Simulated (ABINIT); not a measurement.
## Electronic structure of C in real space

Input

```
# Pseudopotentials
pp_dirpath "./"
pseudos "C.upf"

# Structure
acell 3*1.0 Angstrom
rprim
     2.5221000000     0.0000000000     0.0000000000
    -1.2610500000     2.1842026709     0.0000000000
     0.0000000000     0.0000000000     4.1186000000
ntypat 1
znucl 6
natom 4
typat 1 1 1 1
xcart
     2.3830391297     1.3758482828     7.2965868908
    -0.0000000002     2.7516965659     3.4050738824
     2.3830391297     1.3758482828     4.3779521345
    -0.0000000002     2.7516965659     0.4864391261

# Plane-wave basis
ecut 41.0

# k points
kptopt 1
ngkpt 12 12 7
nshiftk 1
shiftk 0.0 0.0 0.0

# Exchange and correlation
ixc 11

# Bands and occupations
nband 12
occopt 3
tsmear 0.05 eV

# SCF cycle
nstep 100
tolvrs 1.0e-10

# Output
iomode 3
prtwf 0
prteig 0
prtebands 0
enunit 1
prtden 1
prtvha 1
prtvclmb 1
prtpot 1
prtelf 1
```

Run with:

```sh
abinit run.abi > log 2>&1
```

Below, planes, directions and counts refer to the conventional cell (a = 2.52 Å, b = 2.52 Å, c = 4.12 Å, α = 90.00°, β = 90.00°, γ = 120.00°).

Space group P6₃/mmc; computed pressure about 3 GPa in this cell.

The calculation used ABINIT 10.8.3, Kohn-Sham DFT of a periodic cell, PBE, PseudoDojo NC SR PBE v0.5 standard.

The density is the valence pseudo-density of a pseudopotential calculation; it isn't the true density close to the nuclei.

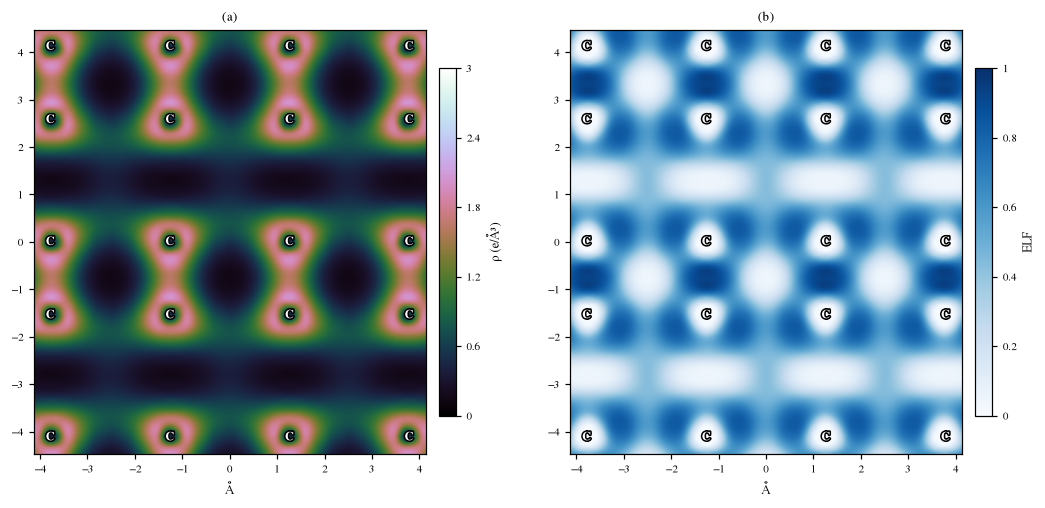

Figure 1. (a) valence electron density; (b) electron localisation function on the (010) plane of the conventional cell.

Read the bonding off the picture.

- The plane passes through C nuclei.
- Atoms just off the plane (C, 0.7 Å away) can leave unmarked features too.
- C–C (1.54 Å): ρ at the midpoint is about 1.6 e/Å³; the ELF peaks at about 0.95 between the atoms: a shared electron pair.
- Between the atoms the lowest density in this plane is 0.14 e/Å³.

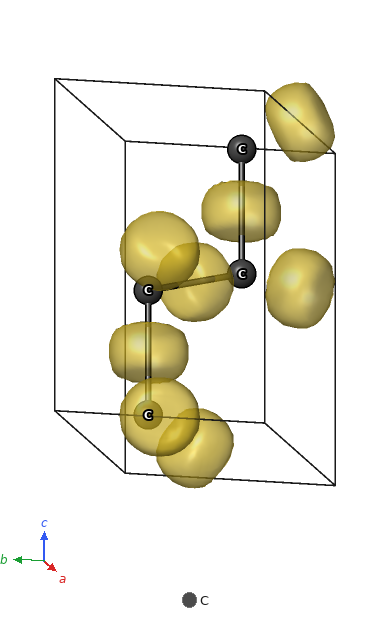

Figure 2. Isosurface of the ELF at 0.75 (yellow), seen at an oblique angle. Only the valence region is drawn (cores and ρ < 0.01 e/Å³ removed). Sticks mark near contacts.

What do the ELF domains correspond to?

At this value the surface marks out eight regions between bonded C–C atoms (shared pairs), counted in one cell of 4 atoms. Regions shared between cells count once.

Does the calculation give a band gap?

It is gapped, with a Kohn–Sham gap of 3.4 eV on the k-point mesh (the band edges may lie off the mesh, which would make the gap smaller).

Time and hardware: a run of the PBE single point behind this (4 atoms in its input) took 35 s of wall time on one thread of Arm Neoverse V1. The host was shared with other jobs, which can slow a run.
